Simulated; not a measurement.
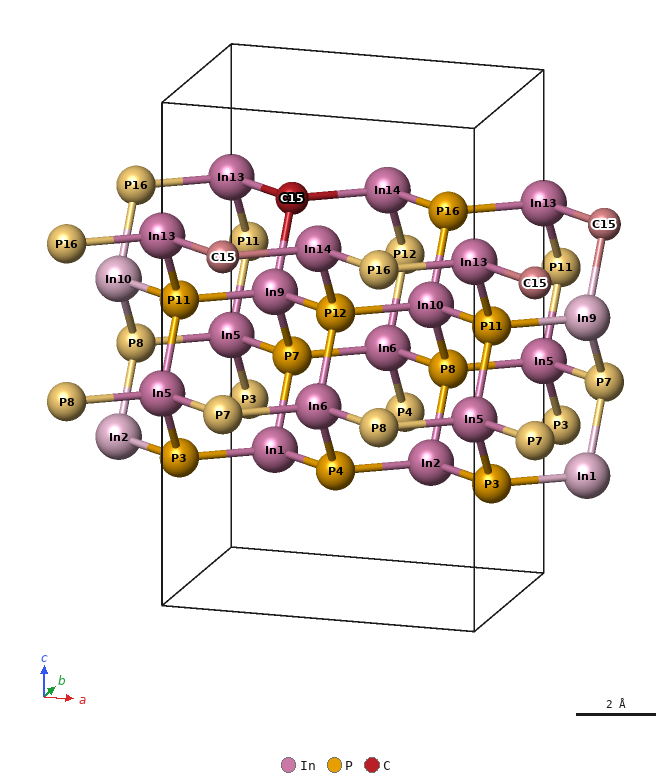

Figure 1. The structure as given in the input (ball-and-stick view of the cell of the calculation, with the vacuum cut short, seen slightly off an axis; neighbours outside the cell are drawn fainter; atoms are numbered from 1 in the order of the input). An atom can appear more than once, as a periodic image.

## Geometry relaxation, with input and output: In$_{8}$P$_{7}$C (part 1 of 3)

The run: geometry relaxation of In$_{8}$P$_{7}$C (slab, 16 atoms in the cell). Method and program: DFT PBE, scalar-relativistic, plane waves, PAW, spin-polarised.

The structure derives from an entry of the Crystallography Open Database. The input holds or restrains some coordinates. Forces given for the steps count only the free coordinates. It belongs to a series of runs on one base structure; here: C in place of P, atoms relaxed. Figures and captions count atoms from 1; the log counts them from 0 in places.

### The program's output
```
Engine: dft, aarch64-unknown-linux-gnu
Pseudopotentials: kind: paw
Pseudopotential: In, paw, valence charge 13, recommended cutoff 420 eV (normal), In.paw
Pseudopotential: P, paw, valence charge 5, recommended cutoff 420 eV (normal), P.paw
Pseudopotential: C, paw, valence charge 4, recommended cutoff 420 eV (normal), C.paw
Functional definition: PBE
  parameter kappa = 0.804
  parameter beta = 0.06672455060314922
  exchange = pbe_x(kappa = kappa, mu = beta*pi^2/3)
  correlation = pbe_c(beta = beta)
Crystal: 16 atoms, lattice volume = 1176.442 Å³
Basis set: ecut = 420 eV, 22909 PW (Γ), exchange–correlation on 120×80×324 points (8 copies of the dense FFT grid, shifted against one another)
Bands: 88, of which v1, the nominal top of the filled ones, is band 72 counted from 1 (71 counted from 0)
Symmetry: 2 space group operations
k-points: 6 of 15 (time reversal used)
Non-local potential: In, projectors of the file, l = 0: 2, l = 1: 2, l = 2: 2, l = 3: 2
Non-local potential: P, projectors of the file, l = 0: 2, l = 1: 2, l = 2: 2
Non-local potential: C, projectors of the file, l = 0: 2, l = 1: 2, l = 2: 1
PAW form: soft (Blöchl's): semilocal exchange-correlation on the pseudo side does not see the compensation charge
PAW one-centre angular grid: In, 590 points (default); XC on 64 Gauss nodes
PAW one-centre angular grid: P, 110 points (default); XC on 64 Gauss nodes
PAW one-centre angular grid: C, 110 points (default); XC on 64 Gauss nodes
Initial density: superposition of atomic densities (neutral atoms: chi_scale 0, normalization atom)
Starting moments: Σ|m| = 1 μB on 1 of 16 sites
Initial wavefunctions: pseudopotential atomic-orbital guess
Functional: x = pbe(κ = 0.804, μ = 0.2195149727645171), c = pbe(β = 0.06672455060314922)
SCF iter   1: F=—  HF=-50322.409344 eV  |F-HF|=—  |Δ(HF+E_count)|=         —  Δρ=1.44e-2 (↑1.44e-2 ↓1.44e-2)  dr2=2.16e1  dr2_m=1.31e-1  M=1.000 μB ∫|m|=1.265 μB  β_m=1.00  ethr=3.10e-3  p=-0.000 e·Å  D=-7.74e-10 V/Å  ΔV_dip=0.00 eV  dr2_dipole=4.93e-2  V_vac-E_F(+/−)=6.45/6.45 eV  ⟨swp⟩=8.7  Hψ=5323  notcnv=0  defer=15
efield: sawtooth ramp at fractional position 0.9800 (placed from the atoms, in the widest stretch of the axis that holds none; the zero of the levels goes with the place), width 0.0400; the density the first Hamiltonian is built on has a dipole p = -0.000 e·Å; the dipole correction subtracts the counter field D = -7.74e-10 V/Å, which shifts the + side's vacuum level by +0.00 eV against the − side's; the planar-averaged density in the ramp window peaks in size at 2.6e-8 e/Å³
preconditioner: auto → Resta (q_TF=auto, 1.920 Å⁻¹)  ε∞=2.1  [insulator: Δε(μ)=0.164 eV  Ē_g=12.304 eV  σ=0.050 eV  W_gap=0.98  n_scr=140 (ndim 8)  ℏωp=12.9 eV  f_vac=0.584  D(μ)=0.10/eV (n_scr^D=0)  ε∞_Penn≈2.1  vacuum switching on, ρ_ref=1.1e-2 e/Å³]
spin=Collinear: Resta preconditioning applied to the charge; magnetization (m = ρ↑ − ρ↓) channel mixes plain (no charge-response kernel on spin).
SCF iter   2: F=—  HF=-50318.013975 eV  |F-HF|=—  |Δ(HF+E_count)|=    4.40e0  Δρ=7.55e-3 (↑7.55e-3 ↓7.18e-3)  dr2=4.57e0  dr2_m=1.06e-2  M=1.000 μB ∫|m|=1.183 μB  β_m=0.30  ethr=3.10e-3  p=-0.114 e·Å  D=-1.75e-2 V/Å  ΔV_dip=0.42 eV  dr2_dipole=1.94e-1  V_vac-E_F(+/−)=5.28/4.85 eV  ⟨swp⟩=4.4  Hψ=2412  notcnv=0  defer=144  κ⁻¹=1.0e0(r=1)
SCF iter   3: F=—  HF=-50317.411290 eV  |F-HF|=—  |Δ(HF+E_count)|=   6.03e-1  Δρ=4.79e-3 (↑4.79e-3 ↓4.75e-3)  dr2=2.41e0  dr2_m=4.85e-3  M=1.000 μB ∫|m|=1.230 μB  β_m=1.00  ethr=3.10e-3  p=0.142 e·Å  D=2.18e-2 V/Å  ΔV_dip=-0.53 eV  dr2_dipole=4.76e-1  V_vac-E_F(+/−)=4.67/5.20 eV  ⟨swp⟩=2.9  Hψ=1316  notcnv=0  defer=143  κ⁻¹=3.5e-1(r=2)
SCF iter   4: F=—  HF=-50317.180411 eV  |F-HF|=—  |Δ(HF+E_count)|=   2.31e-1  Δρ=3.20e-3 (↑3.20e-3 ↓3.13e-3)  dr2=5.96e-1  dr2_m=1.47e-3  M=1.000 μB ∫|m|=1.209 μB  β_m=1.00  ethr=1.69e-3  p=-0.086 e·Å  D=-1.32e-2 V/Å  ΔV_dip=0.32 eV  dr2_dipole=9.12e-2  V_vac-E_F(+/−)=4.74/4.42 eV  ⟨swp⟩=2.6  Hψ=1226  notcnv=0  defer=143  κ⁻¹=4.5e-2(r=3)
SCF iter   5: F=—  HF=-50317.146164 eV  |F-HF|=—  |Δ(HF+E_count)|=   3.42e-2  Δρ=2.18e-3 (↑2.18e-3 ↓2.15e-3)  dr2=1.81e-1  dr2_m=1.77e-4  M=1.000 μB ∫|m|=1.227 μB  β_m=1.00  ethr=4.17e-4  p=0.001 e·Å  D=1.89e-4 V/Å  ΔV_dip=-0.00 eV  dr2_dipole=5.48e-3  V_vac-E_F(+/−)=4.52/4.53 eV  ⟨swp⟩=2.6  Hψ=1215  notcnv=0  defer=143  κ⁻¹=4.7e-3(r=4)
SCF iter   6: F=—  HF=-50317.143495 eV  |F-HF|=—  |Δ(HF+E_count)|=   2.67e-3  Δρ=5.78e-4 (↑5.78e-4 ↓5.61e-4)  dr2=1.68e-2  dr2_m=4.28e-5  M=1.000 μB ∫|m|=1.229 μB  β_m=1.00  ethr=1.27e-4  p=-0.019 e·Å  D=-2.91e-3 V/Å  ΔV_dip=0.07 eV  dr2_dipole=5.10e-4  V_vac-E_F(+/−)=4.44/4.37 eV  ⟨swp⟩=2.3  Hψ=1454  notcnv=0  defer=143  κ⁻¹=2.9e-4(r=5)
SCF iter   7: F=—  HF=-50317.146335 eV  |F-HF|=—  |Δ(HF+E_count)|=   2.84e-3  Δρ=1.68e-4 (↑1.68e-4 ↓1.68e-4)  dr2=2.64e-3  dr2_m=8.52e-6  M=1.000 μB ∫|m|=1.235 μB  β_m=1.00  ethr=1.17e-5  p=-0.008 e·Å  D=-1.15e-3 V/Å  ΔV_dip=0.03 eV  dr2_dipole=3.94e-4  V_vac-E_F(+/−)=4.37/4.34 eV  ⟨swp⟩=2.1  Hψ=1325  notcnv=0  defer=143  κ⁻¹=6.8e-5(r=6)
SCF iter   8: F=—  HF=-50317.146739 eV  |F-HF|=—  |Δ(HF+E_count)|=   4.03e-4  Δρ=1.27e-4 (↑1.27e-4 ↓1.20e-4)  dr2=5.42e-4  dr2_m=3.13e-6  M=1.000 μB ∫|m|=1.236 μB  β_m=1.00  ethr=1.85e-6  p=-0.012 e·Å  D=-1.81e-3 V/Å  ΔV_dip=0.04 eV  dr2_dipole=1.32e-6  V_vac-E_F(+/−)=4.38/4.34 eV  ⟨swp⟩=2.0  Hψ=1115  notcnv=0  defer=143  κ⁻¹=1.4e-5(r=7)
SCF iter   9: F=—  HF=-50317.147313 eV  |F-HF|=—  |Δ(HF+E_count)|=   5.75e-4  Δρ=5.75e-5 (↑5.75e-5 ↓5.46e-5)  dr2=1.34e-4  dr2_m=6.72e-7  M=1.000 μB ∫|m|=1.236 μB  β_m=1.20  ethr=3.79e-7  p=-0.012 e·Å  D=-1.91e-3 V/Å  ΔV_dip=0.05 eV  dr2_dipole=5.02e-6  V_vac-E_F(+/−)=4.38/4.33 eV  ⟨swp⟩=2.2  Hψ=1424  notcnv=0  defer=143
Mixer restart at iter 9: flushing history
spin-set hold released at iteration 9 (site moments contracting): the magnetisation degrees of freedom join the quasi-Newton model from the next iteration; the mixer history was flushed
SCF iter  10: F=—  HF=-50317.147408 eV  |F-HF|=—  |Δ(HF+E_count)|=   9.45e-5  Δρ=4.21e-5 (↑4.21e-5 ↓4.16e-5)  dr2=9.78e-5  dr2_m=4.96e-8  M=1.000 μB ∫|m|=1.237 μB  β_m=1.20  ethr=9.35e-8  p=-0.011 e·Å  D=-1.72e-3 V/Å  ΔV_dip=0.04 eV  dr2_dipole=1.16e-5  V_vac-E_F(+/−)=4.38/4.33 eV  ⟨swp⟩=2.0  Hψ=1079  notcnv=0  defer=143  κ⁻¹=1.0e0(r=1)
density mixer auto → broyden: gapped, with many states about μ (density of states about μ 0.42 of a free-electron gas's, 140 screened modes)
SCF iter  11: F=—  HF=-50317.147446 eV  |F-HF|=—  |Δ(HF+E_count)|=   3.79e-5  Δρ=3.52e-5 (↑3.42e-5 ↓3.52e-5)  dr2=6.21e-5  dr2_m=3.97e-8  M=1.000 μB ∫|m|=1.237 μB  β_m=1.20  ethr=6.84e-8  p=-0.012 e·Å  D=-1.90e-3 V/Å  ΔV_dip=0.05 eV  dr2_dipole=5.15e-6  V_vac-E_F(+/−)=4.38/4.33 eV  ⟨swp⟩=2.0  Hψ=1066  notcnv=0  defer=143  κ⁻¹=4.5e-2(r=2)
SCF iter  12: F=-50317.147550 eV  HF=-50317.147545 eV  |F-HF|=4.40e-6  |Δ(HF+E_count)|=   9.96e-5  Δρ=7.49e-6 (↑7.07e-6 ↓7.49e-6)  dr2=3.26e-6  dr2_m=4.17e-8  M=1.000 μB ∫|m|=1.237 μB  ethr=2.80e-8  p=-0.012 e·Å  D=-1.83e-3 V/Å  ΔV_dip=0.04 eV  dr2_dipole=1.20e-9  V_vac-E_F(+/−)=4.38/4.33 eV  ⟨swp⟩=18.1  Hψ=5961  notcnv=0
SCF 1 converged in 12 iterations: F = -50317.147550 eV  dr2 = 3.26e-6
  greatest PAW one-centre occupation: 0.983 electrons in one spin orbital (limit 2), on the In atom at site 12 (counted from 0), in its partial waves of l = 2
relax step   1: F+E_penalty+E_count = -50317.14754981 eV  Δ(F+E_penalty+E_count) = +0.000e0 eV  max|allowed force component| = 1.680e0 eV/Å  Δτ_max = 0.0000 Å  (12 SCF iters, dr2 threshold 4.00e-5 eV, accepted)
Initial density: handed on by an earlier stage of this run
Starting moments: Σ|m| = 1 μB on 1 of 16 sites; this step starts from the density that it was given
Initial wavefunctions: those handed on with the density
iter 1 solved again at ethr=3.34e-4 eV; its pass at ethr=3.10e-3 eV (dr2=4.78e-1 eV) is discarded
SCF iter   1: F=—  HF=-50318.395083 eV  |F-HF|=—  |Δ(HF+E_count)|=         —  Δρ=3.68e-3 (↑3.19e-3 ↓3.68e-3)  dr2=4.77e-1  dr2_m=4.04e-2  M=1.000 μB ∫|m|=1.170 μB  β_m=1.20  ethr=3.34e-4  p=-0.012 e·Å  D=-1.83e-3 V/Å  ΔV_dip=0.04 eV  dr2_dipole=3.71e-3  V_vac-E_F(+/−)=4.57/4.52 eV  ⟨swp⟩=1.8  Hψ=4375  notcnv=0  defer=142
efield: sawtooth ramp at fractional position 0.9800 (handed on by an earlier solve), width 0.0400; the density the first Hamiltonian is built on has a dipole p = -0.012 e·Å; the dipole correction subtracts the counter field D = -1.83e-3 V/Å, which shifts the + side's vacuum level by +0.04 eV against the − side's; the planar-averaged density in the ramp window peaks in size at 2.1e-8 e/Å³
preconditioner: auto → Resta (q_TF=auto, 1.920 Å⁻¹)  ε∞=2.0  [insulator: Δε(μ)=0.366 eV  Ē_g=12.734 eV  σ=0.050 eV  W_gap=1.00  n_scr=140 (ndim 8)  ℏωp=12.9 eV  f_vac=0.603  D(μ)=0.00/eV (n_scr^D=0)  ε∞_Penn≈2.0  vacuum switching on, ρ_ref=1.2e-2 e/Å³]
spin=Collinear: Resta preconditioning applied to the charge; magnetization (m = ρ↑ − ρ↓) channel mixes plain (no charge-response kernel on spin).
SCF iter   2: F=—  HF=-50318.385671 eV  |F-HF|=—  |Δ(HF+E_count)|=   9.41e-3  Δρ=1.32e-3 (↑1.31e-3 ↓1.32e-3)  dr2=7.91e-2  dr2_m=1.32e-3  M=1.000 μB ∫|m|=1.155 μB  β_m=1.20  ethr=3.33e-4  p=0.025 e·Å  D=3.82e-3 V/Å  ΔV_dip=-0.09 eV  dr2_dipole=5.13e-6  V_vac-E_F(+/−)=4.42/4.52 eV  ⟨swp⟩=3.0  Hψ=1326  notcnv=0  defer=142  κ⁻¹=1.0e0(r=1)
density mixer auto → broyden: gapped, with many states about μ (density of states about μ 0.39 of a free-electron gas's, 140 screened modes)
SCF iter   3: F=—  HF=-50318.374793 eV  |F-HF|=—  |Δ(HF+E_count)|=   1.09e-2  Δρ=9.22e-4 (↑9.02e-4 ↓9.22e-4)  dr2=3.18e-2  dr2_m=2.47e-5  M=1.000 μB ∫|m|=1.150 μB  β_m=1.20  ethr=5.53e-5  p=0.023 e·Å  D=3.55e-3 V/Å  ΔV_dip=-0.09 eV  dr2_dipole=1.34e-4  V_vac-E_F(+/−)=4.42/4.51 eV  ⟨swp⟩=2.0  Hψ=1286  notcnv=0  defer=142  κ⁻¹=3.3e-2(r=2)
SCF iter   4: F=—  HF=-50318.368823 eV  |F-HF|=—  |Δ(HF+E_count)|=   5.97e-3  Δρ=3.29e-4 (↑3.12e-4 ↓3.29e-4)  dr2=5.11e-3  dr2_m=2.64e-5  M=1.000 μB ∫|m|=1.146 μB  β_m=1.20  ethr=2.22e-5  p=0.035 e·Å  D=5.42e-3 V/Å  ΔV_dip=-0.13 eV  dr2_dipole=8.96e-4  V_vac-E_F(+/−)=4.40/4.53 eV  ⟨swp⟩=2.0  Hψ=1316  notcnv=0  defer=144  κ⁻¹=1.1e-2(r=3)
SCF iter   5: F=—  HF=-50318.368888 eV  |F-HF|=—  |Δ(HF+E_count)|=   6.57e-5  Δρ=2.03e-4 (↑1.93e-4 ↓2.03e-4)  dr2=2.40e-3  dr2_m=4.31e-6  M=1.000 μB ∫|m|=1.147 μB  β_m=1.20  ethr=3.57e-6  p=0.021 e·Å  D=3.30e-3 V/Å  ΔV_dip=-0.08 eV  dr2_dipole=3.97e-4  V_vac-E_F(+/−)=4.43/4.51 eV  ⟨swp⟩=2.0  Hψ=1205  notcnv=0  defer=144  κ⁻¹=4.1e-3(r=4)
SCF iter   6: F=—  HF=-50318.368987 eV  |F-HF|=—  |Δ(HF+E_count)|=   9.84e-5  Δρ=9.83e-5 (↑9.83e-5 ↓9.69e-5)  dr2=3.79e-4  dr2_m=6.04e-7  M=1.000 μB ∫|m|=1.148 μB  β_m=1.20  ethr=1.68e-6  p=0.026 e·Å  D=3.95e-3 V/Å  ΔV_dip=-0.10 eV  dr2_dipole=1.40e-5  V_vac-E_F(+/−)=4.42/4.52 eV  ⟨swp⟩=2.0  Hψ=1153  notcnv=0  defer=144  κ⁻¹=4.9e-4(r=5)
SCF iter   7: F=-50318.369095 eV  HF=-50318.369082 eV  |F-HF|=1.33e-5  |Δ(HF+E_count)|=   9.48e-5  Δρ=3.80e-5 (↑3.80e-5 ↓3.24e-5)  dr2=5.04e-5  dr2_m=5.56e-7  M=1.000 μB ∫|m|=1.148 μB  ethr=6.99e-8  p=0.024 e·Å  D=3.68e-3 V/Å  ΔV_dip=-0.09 eV  dr2_dipole=2.99e-6  V_vac-E_F(+/−)=4.43/4.52 eV  ⟨swp⟩=15.0  Hψ=6051  notcnv=0
SCF 2 converged in 7 iterations: F = -50318.369095 eV  dr2 = 5.04e-5
[... from here on the iterations of each SCF are left out, up to the last one ...]
relax step   2: F+E_penalty+E_count = -50318.36909486 eV  Δ(F+E_penalty+E_count) = -1.222e0 eV  max|allowed force component| = 9.073e-1 eV/Å  Δτ_max = 0.1950 Å  (7 SCF iters, dr2 threshold 1.00e-4 eV, accepted)
efield: sawtooth ramp at fractional position 0.9800 (handed on by an earlier solve), width 0.0400; the density the first Hamiltonian is built on has a dipole p = 0.024 e·Å; the dipole correction subtracts the counter field D = 3.68e-3 V/Å, which shifts the + side's vacuum level by -0.09 eV against the − side's; the planar-averaged density in the ramp window peaks in size at 7.0e-8 e/Å³
preconditioner: auto → Resta (q_TF=auto, 1.920 Å⁻¹)  ε∞=2.0  [insulator: Δε(μ)=0.332 eV  Ē_g=12.765 eV  σ=0.050 eV  W_gap=1.00  n_scr=140 (ndim 8)  ℏωp=12.9 eV  f_vac=0.606  D(μ)=0.00/eV (n_scr^D=0)  ε∞_Penn≈2.0  vacuum switching on, ρ_ref=1.2e-2 e/Å³]
spin=Collinear: Resta preconditioning applied to the charge; magnetization (m = ρ↑ − ρ↓) channel mixes plain (no charge-response kernel on spin).
density mixer auto → broyden: gapped, with many states about μ (density of states about μ 0.39 of a free-electron gas's, 140 screened modes)
SCF 3 converged in 7 iterations: F = -50318.929557 eV  dr2 = 3.28e-5
```

The PBE relaxation behind this (16 atoms in its input) took 4 min of wall time on 4 threads of Arm Neoverse V2, with a peak memory of 2.8 GiB. Launch command: `dft run input.yaml --threads 4 --pin off --max-ram 8847MiB --backend cpu --events-out ev --progress --plain --runs-dir out`. The host was shared, so the time is rough. The program was a development build.
